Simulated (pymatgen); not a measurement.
# Mn₃O₄ seen with X-rays and with neutrons

Hausmannite (Mn₃O₄) in the tetragonal space group I4₁/amd; a = 5.765 Å and c = 9.442 Å. The two patterns below are simulations from the same structure, for Fe Kα radiation (1.9373 Å) and neutrons of 1.909 Å (without magnetic scattering). The axis Q = 4π sin θ/λ doesn’t depend on the wavelength, so lines of the same planes stand at the same place.

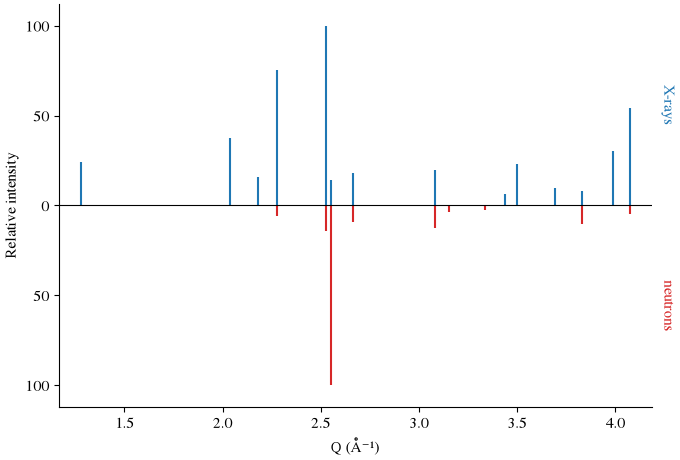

In the range that both cover, (211) (d = 2.487 Å) is the strongest line with X-rays and (202) (d = 2.460 Å) with neutrons. (202) goes from 14 % with X-rays to 100 % with neutrons. (211) goes from 100 % with X-rays to 14 % with neutrons. X-rays scatter from electrons, so Mn with 25 of them outweighs O with 8, and the atoms' scattering falls off towards high Q. Neutrons scatter from nuclei, without such a fall-off, and with scattering lengths that have nothing to do with the number of electrons: −3.7 fm for Mn and 5.8 fm for O. The negative sign of Mn means a phase opposite to that of the other nuclei. The X-ray pattern was computed with B factors of 0.4 to 0.7 Å², the neutron pattern with B factors of 0.5 to 0.6 Å². Both patterns are scaled to their strongest line in the range shown, and some weak lines are left out.

Wall times of the underlying runs (pymatgen, Mn3O4), all on 1 thread of AMD EPYC 7R43 (Zen 3), shared host:

| run | wall time |
| --- | --- |
| X-ray powder pattern | 2 s |
| neutron powder pattern | 2 s |
